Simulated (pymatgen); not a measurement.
# PrVO₃: neutron powder diffraction

PrVO₃ in the orthorhombic space group Pnma, a = 5.499 Å, b = 7.946 Å and c = 5.484 Å (computed by DFT). What is shown is a simulation from the crystal structure: neutrons of 2.41 Å, from 10° to 75°, kinematic theory, the atoms at rest. Lines under 1 % of the strongest are left out.

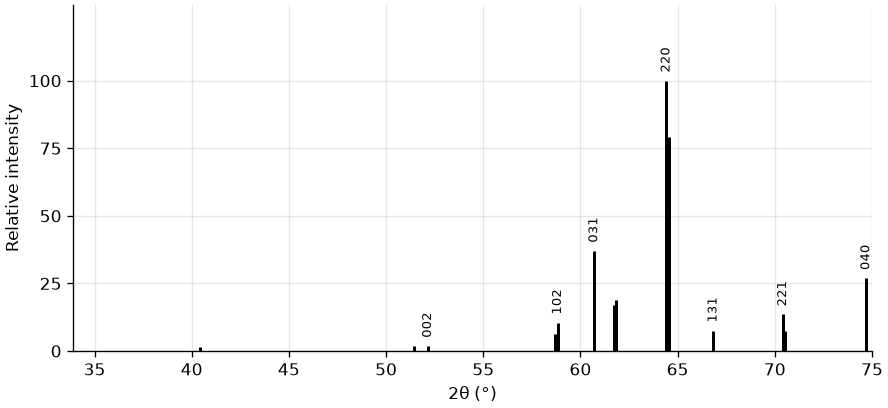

The strongest line is (220) at 2θ = 64.41°, which by Bragg's law belongs to a spacing of 2.261 Å. The next strongest, (022) at 64.55°, reaches 79 % of it. Towards low angles the pattern ends with (111) at 40.41°, from planes 3.489 Å apart.

The run (pymatgen, neutron powder pattern, PrVO3) took 2.3 s on 1 thread of Arm Neoverse N1, shared host.
